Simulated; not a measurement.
**CH5AlSn: one molecule under many settings**

Aim: run CH5AlSn under a spread of inputs, and see what each costs and gives.

Method: the settings change from run to run; program: unnamed code, Gaussian basis.

## 1. The geometry

An earlier PBE0-D4 in a triple-zeta def2 set relaxation fixed the geometry. Sn takes a core potential in def2 sets; no spin-orbit term is included.

SMILES `[CH2]1[AlH][SnH2]1`, 8 atoms, charge 0, spin multiplicity 1.

Atoms are counted from 1 here; the program's logs count them from 0.

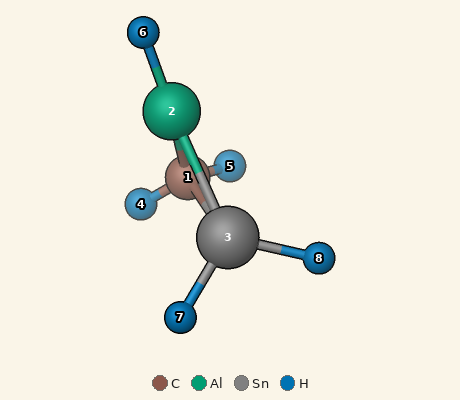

The geometry (carbon brown, aluminium teal, tin grey, hydrogen blue); atoms are numbered from 1 in the order of the file.

## 2. B97/def2-SVPD

This run has a grid of angular degree 47, a point charge of 2.00 e beside it, the search for lower states set to off.

Input file in.yaml:

```yaml
crystal:
  periodic: [false, false, false]
  atoms:
    - {symbol: C, position_ang: [-0.827511, 0.226223, -0.522341]}
    - {symbol: Al, position_ang: [-0.030228, 1.312379, 0.852147]}
    - {symbol: Sn, position_ang: [0.994209, -0.914895, 0.175558]}
    - {symbol: H, position_ang: [-1.765688, -0.297679, -0.327247]}
    - {symbol: H, position_ang: [-0.797770, 0.540466, -1.567524]}
    - {symbol: H, position_ang: [-0.129838, 2.673383, 1.657561]}
    - {symbol: H, position_ang: [0.549192, -2.448789, 0.783120]}
    - {symbol: H, position_ang: [2.099733, -1.148090, -1.106973]}
basis:
  gaussian: {orbitals: def2-SVPD, final_grid: {core_spheres: 20, valence_spheres: 16, degree: 47}, point_charges: [{charge: 2.00, position_ang: [6.675, -0.035, -0.598]}]}
hamiltonian: {xc: {name: B97}}
scf: {lower_state_search: off}
output: {forces: true}
```

Launch:

```console
dft run in.yaml --threads 2 --pin off --events-out ev --progress --plain --max-ram 4352MiB
```

What it wrote:

```text
Functional definition: B97
  name "B97"
  cite "Becke, J. Chem. Phys. 107, 8554 (1997) doi:10.1063/1.475007"
  parameter cx = 0.1943
  parameter cx0 = 0.8094
  parameter cx1 = 0.5073
  parameter cx2 = 0.7481
  parameter css0 = 0.1737
  parameter css1 = 2.3487
  parameter css2 = -2.4868
  parameter cos0 = 0.9454
  parameter cos1 = 0.7471
  parameter cos2 = -4.5961
  exchange = spin_sum(e_x_unif_s*poly(b97_u_x, cx0, cx1, cx2)) + cx*exact_x
  correlation = spin_sum(e_c_pw_same_spin*poly(b97_u_same, css0, css1, css2))
      + integral(e_c_pw_opposite_spin*poly(b97_u_opposite, cos0, cos1, cos2))
these checks for a lower state are left out or cut short: stability, starts, cluster_reference, orbital_swaps, neighbouring_geometries, increment
1235 factors; integrals over basis functions are off by at most 1.3e-3 eV
mean field evaluation 1: about -13534.2971 eV, gradient 5.3e1 eV
mean field evaluation 2: about -13514.3776 eV, gradient 8.6e1 eV
mean field evaluation 4: about -13541.7619 eV, gradient 4.9e0 eV
mean field evaluation 8: about -13541.8969 eV, gradient 3.1e-1 eV
mean field evaluation 16: about -13541.8971 eV, gradient 4.1e-5 eV
mean field -13541.89711229 eV, -497.6555398491 hartree, gradient 5.5e-6 eV, S^2 0.000000; 0 other end points of the search recorded, 0 dependent functions left out
the calculation of the forces begins
reference -13541.89714844 eV, -497.6555411777 hartree; 23, 23 occupied and 93, 93 virtual orbitals, 1235 factors
Total energy: -13541.89714844 eV, -497.6555411777 hartree
Atom 0 at    -0.827511     0.226223    -0.522341 Å, force     0.246487     0.080902     0.217516 eV/Å
Atom 1 at    -0.030228     1.312379     0.852147 Å, force    -0.434958     0.715003     0.191933 eV/Å
Atom 2 at     0.994209    -0.914895     0.175558 Å, force     0.015498    -0.331612     0.221785 eV/Å
Atom 3 at    -1.765688    -0.297679    -0.327247 Å, force    -0.252445    -0.231750     0.055715 eV/Å
Atom 4 at    -0.797770     0.540466    -1.567524 Å, force     0.041356     0.100937    -0.327269 eV/Å
Atom 5 at    -0.129838     2.673383     1.657561 Å, force     0.134678    -0.100539     0.002466 eV/Å
Atom 6 at     0.549192    -2.448789     0.783120 Å, force     0.102002    -0.075200     0.011705 eV/Å
Atom 7 at     2.099733    -1.148090    -1.106973 Å, force     0.411576    -0.084364    -0.397473 eV/Å
Dipole moment:    -0.842183     0.356035     0.199968 e Å
Checks for a lower state left out: stability, starts, cluster_reference, orbital_swaps, neighbouring_geometries, increment
```

It took 7 s on 2 threads of Intel Xeon Platinum 8259CL at 2.50GHz, shared host; peak memory 0.25 GiB.

Largest force 0.859 eV/Å, dipole 4.50 D.

## 3. CCSD/def2-SVP

Options: charge +1, multiplicity 2, atoms shaken by 0.08 Å.

Input file in.yaml:

```yaml
crystal:
  periodic: [false, false, false]
  atoms:
    - {symbol: C, position_ang: [-0.924948, 0.122734, -0.635311]}
    - {symbol: Al, position_ang: [-0.051453, 1.345346, 0.903762]}
    - {symbol: Sn, position_ang: [1.067130, -0.784356, 0.174885]}
    - {symbol: H, position_ang: [-1.842142, -0.293009, -0.339686]}
    - {symbol: H, position_ang: [-0.835974, 0.584250, -1.500917]}
    - {symbol: H, position_ang: [-0.247510, 2.757551, 1.650283]}
    - {symbol: H, position_ang: [0.556682, -2.492546, 0.944240]}
    - {symbol: H, position_ang: [2.065599, -1.119067, -1.200571]}
basis:
  gaussian: {orbitals: def2-SVP}
total_charge: 1
magnetization: {spin_polarized: true, initial_magnetization: 1}
hamiltonian: {xc: {name: HF}}
correlation: {method: ccsd}
```

Same command.

What it wrote:

```text
Functional definition: HF
  name "HF"
  cite "Fock, Z. Phys. 61, 126 (1930) doi:10.1007/BF01340294"
  parent pbe
  exchange = exact_x
  correlation = 0
904 factors; integrals over basis functions are off by at most 9.3e-4 eV
mean field evaluation 1: about -13476.4842 eV, gradient 3.4e1 eV
mean field evaluation 2: about -13476.4909 eV, gradient 3.4e1 eV
mean field evaluation 4: about -13484.0980 eV, gradient 3.0e0 eV
mean field evaluation 8: about -13484.3129 eV, gradient 3.0e-1 eV
mean field evaluation 16: about -13484.7568 eV, gradient 1.1e0 eV
mean field evaluation 32: about -13484.3196 eV, gradient 2.5e-1 eV
mean field evaluation 64: about -13484.3241 eV, gradient 7.1e-1 eV
mean field evaluation 96: about -13484.2526 eV, gradient 7.4e-1 eV
mean field evaluation 128: about -13482.2125 eV, gradient 1.5e-1 eV
mean field evaluation 160: about -13481.8448 eV, gradient 2.0e-2 eV
mean field evaluation 192: about -13482.1605 eV, gradient 4.0e-4 eV
mean field evaluation 224: about -13484.9172 eV, gradient 3.6e-4 eV
mean field evaluation 256: about -13481.8802 eV, gradient 3.3e0 eV
mean field evaluation 288: about -13482.4753 eV, gradient 1.5e0 eV
mean field evaluation 320: about -13481.8415 eV, gradient 2.1e-1 eV
mean field evaluation 352: about -13480.1435 eV, gradient 5.8e0 eV
mean field evaluation 384: about -13482.2115 eV, gradient 1.1e-1 eV
mean field evaluation 416: about -13482.1602 eV, gradient 4.5e-2 eV
mean field evaluation 448: about -13481.8449 eV, gradient 7.1e-4 eV
mean field evaluation 480: about -13482.5755 eV, gradient 1.8e0 eV
mean field -13484.91718745 eV, -495.5615662335 hartree, gradient 6.0e-6 eV, S^2 0.761602; 11 other end points of the search recorded, 0 dependent functions left out
determinant -13484.91718745 eV, -495.5615662335 hartree, with singles and doubles -13493.78361551 eV, -495.8874014548 hartree
determinant -13484.29209302 eV, -495.5385944371 hartree, with singles and doubles -13493.50881600 eV, -495.8773027593 hartree
determinant -13482.21065943 eV, -495.4621031635 hartree, with singles and doubles -13490.77427755 eV, -495.7768103248 hartree
determinant -13482.16048045 eV, -495.4602591198 hartree, with singles and doubles -13490.81744534 eV, -495.7783967118 hartree
determinant -13481.84488818 eV, -495.4486613178 hartree, with singles and doubles -13490.61924210 eV, -495.7711128769 hartree
determinant -13484.91718745 eV, -495.5615662335 hartree, with singles and doubles -13493.79251835 eV, -495.8877286284 hartree
determinant -13484.29209302 eV, -495.5385944371 hartree, with singles and doubles -13493.49182974 eV, -495.8766785257 hartree
10 core orbitals not correlated: weight in the atoms' cores, before any rotation towards them, 1.000 or more for the frozen orbitals, at most 0.000 for the correlated occupied ones
reference -13484.91718745 eV, -495.5615662335 hartree; 13, 12 occupied and 60, 61 virtual orbitals, 904 factors
second order -7.51178195 eV of doubles, -0.00000000 eV of singles
cycle   1  -8.87533354 eV  change   -2.6e-6 eV  update   2.4e-6
Total energy: -13493.79252098 eV, -495.8877287250 hartree
```

It took 71 s on 2 threads of Intel Xeon Platinum 8259CL at 2.50GHz, shared host; peak memory 0.56 GiB.

⟨S²⟩ 0.762, T1 0.027.

## 4. r2SCAN/ANO-RCC-VTZP

Set apart from the defaults: atoms shaken by 0.03 Å, D4 dispersion.

Input file in.yaml:

```yaml
crystal:
  periodic: [false, false, false]
  atoms:
    - {symbol: C, position_ang: [-0.862924, 0.260326, -0.522853]}
    - {symbol: Al, position_ang: [-0.024457, 1.306554, 0.823919]}
    - {symbol: Sn, position_ang: [1.030972, -0.945028, 0.119534]}
    - {symbol: H, position_ang: [-1.701037, -0.234963, -0.334861]}
    - {symbol: H, position_ang: [-0.771354, 0.502349, -1.559936]}
    - {symbol: H, position_ang: [-0.133093, 2.620998, 1.658849]}
    - {symbol: H, position_ang: [0.514200, -2.427529, 0.754900]}
    - {symbol: H, position_ang: [2.116258, -1.154418, -1.085698]}
basis:
  gaussian: {orbitals: ANO-RCC-VTZP}
hamiltonian: {xc: {name: r2SCAN}, dispersion: d4}
```

Same command.

What it wrote:

```text
Functional definition: r2SCAN
  name "r2SCAN"
  cite "Furness, Kaplan, Ning, Perdew & Sun, J. Phys. Chem. Lett. 11, 8208 (2020) doi:10.1021/acs.jpclett.0c02405"
  cite "Furness, Kaplan, Ning, Perdew & Sun, J. Phys. Chem. Lett. 11, 9248 (2020) doi:10.1021/acs.jpclett.0c03077"
  parent r2scan
  parameter k0 = 0.174
  parameter k1 = 0.065
  parameter a1 = 4.9479
  exchange = r2scan_x(k0 = k0, k1 = k1, a1 = a1)
  correlation = r2scan_c
1507 factors; their error is unknown
mean field evaluation 1: about -175783.8679 eV, gradient 7.2e1 eV
mean field evaluation 2: about -175722.4245 eV, gradient 1.3e2 eV
mean field evaluation 4: about -175796.3289 eV, gradient 1.3e1 eV
mean field evaluation 8: about -175796.6972 eV, gradient 8.6e-2 eV
mean field evaluation 16: about -175796.6789 eV, gradient 8.9e-5 eV
mean field -175796.67886611 eV, -6460.4087890610 hartree, gradient 1.2e-5 eV, S^2 0.000000; 0 other end points of the search recorded, 0 dependent functions left out
reference -175796.67889188 eV, -6460.4087900078 hartree; 37, 37 occupied and 165, 165 virtual orbitals, 1507 factors
Total energy: -175796.71419664 eV, -6460.4100874337 hartree
Relativity: scalar
```

It took 17 s on 2 threads of Intel Xeon Platinum 8259CL at 2.50GHz, shared host; peak memory 0.4 GiB.

## 5. wPBEh/def2-mTZVPP

Options: multiplicity 3, restricted open-shell orbitals, coordinates scaled by 1.25, relativity set to scalar, the search for lower states set to light.

Input file in.yaml:

```yaml
crystal:
  periodic: [false, false, false]
  atoms:
    - {symbol: C, position_ang: [-1.034389, 0.282779, -0.652926]}
    - {symbol: Al, position_ang: [-0.037785, 1.640474, 1.065183]}
    - {symbol: Sn, position_ang: [1.242762, -1.143618, 0.219447]}
    - {symbol: H, position_ang: [-2.207110, -0.372099, -0.409059]}
    - {symbol: H, position_ang: [-0.997212, 0.675583, -1.959406]}
    - {symbol: H, position_ang: [-0.162297, 3.341729, 2.071952]}
    - {symbol: H, position_ang: [0.686490, -3.060986, 0.978900]}
    - {symbol: H, position_ang: [2.624667, -1.435113, -1.383717]}
basis:
  gaussian: {orbitals: def2-mTZVPP}
magnetization: {spin_polarized: false, initial_magnetization: 2}
hamiltonian: {xc: {name: wPBEh}, pseudopotentials: {relativity: scalar}}
scf: {lower_state_search: light}
output: {forces: true}
```

Launched as before.

What it wrote:

```text
Functional definition: wPBEh
  name "wPBEh"
  cite "Heyd, Scuseria & Ernzerhof, J. Chem. Phys. 118, 8207 (2003) doi:10.1063/1.1564060"
  cite "Krukau, Vydrov, Izmaylov & Scuseria, J. Chem. Phys. 125, 224106 (2006) doi:10.1063/1.2404663"
  cite "Heyd & Scuseria, J. Chem. Phys. 120, 7274 (2004) doi:10.1063/1.1668634"
  cite "Ernzerhof & Perdew, J. Chem. Phys. 109, 3313 (1998) doi:10.1063/1.476928"
  cite "Perdew, Burke & Ernzerhof, Phys. Rev. Lett. 77, 3865 (1996) doi:10.1103/PhysRevLett.77.3865"
  parent pbe
  parameter a = 0.25
  parameter omega = 0.11/bohr
  exchange = wpbe_x - a*pbe_x_sr(omega) + a*exact_x_sr(omega)
  correlation = pbe_c
1037 factors; integrals over basis functions are off by at most 1.3e-3 eV
90 factors; integrals over basis functions are off by at most 5.7e-7 eV
mean field evaluation 1: about -13537.4229 eV, gradient 5.1e1 eV
mean field evaluation 2: about -13537.4385 eV, gradient 5.1e1 eV
mean field evaluation 4: about -13539.3523 eV, gradient 3.3e1 eV
mean field evaluation 8: about -13546.1622 eV, gradient 4.5e-1 eV
mean field evaluation 16: about -13546.1664 eV, gradient 5.9e-2 eV
mean field evaluation 32: about -13546.1665 eV, gradient 7.4e-5 eV
mean field evaluation 64: about -13514.3597 eV, gradient 3.2e1 eV
mean field -13546.16645590 eV, -497.8124353329 hartree, gradient 4.9e-6 eV, S^2 2.000000; 6 other end points of the search recorded, 0 dependent functions left out
the calculation of the forces begins
reference -13546.16651559 eV, -497.8124375265 hartree; 24, 22 occupied and 78, 80 virtual orbitals, 1037 factors
Total energy: -13546.16651559 eV, -497.8124375265 hartree
Relativity: scalar
Atom 0 at    -1.034389     0.282779    -0.652926 Å, force    -2.782211     1.102141    -1.416697 eV/Å
Atom 1 at    -0.037785     1.640474     1.065183 Å, force    -0.653028    -0.137073    -0.590972 eV/Å
Atom 2 at     1.242762    -1.143618     0.219447 Å, force     0.589168    -1.483978    -0.548100 eV/Å
Atom 3 at    -2.207110    -0.372099    -0.409059 Å, force     3.929376     1.776207    -0.882466 eV/Å
Atom 4 at    -0.997212     0.675583    -1.959406 Å, force     0.046470    -1.607216     4.099502 eV/Å
Atom 5 at    -0.162297     3.341729     2.071952 Å, force    -0.164408    -1.308783    -1.010918 eV/Å
Atom 6 at     0.686490    -3.060986     0.978900 Å, force     0.452254     1.615507    -0.963548 eV/Å
Atom 7 at     2.624667    -1.435113    -1.383717 Å, force    -1.417622     0.043195     1.313199 eV/Å
Dipole moment:    -0.207039     0.405989     0.109632 e Å
```

Run time: 18 s. Hardware: 2 threads of Intel Xeon Platinum 8259CL at 2.50GHz, shared host; peak memory 0.33 GiB.

Largest force 4.404 eV/Å, dipole 2.25 D.

(Continued in part 2 of 2.)
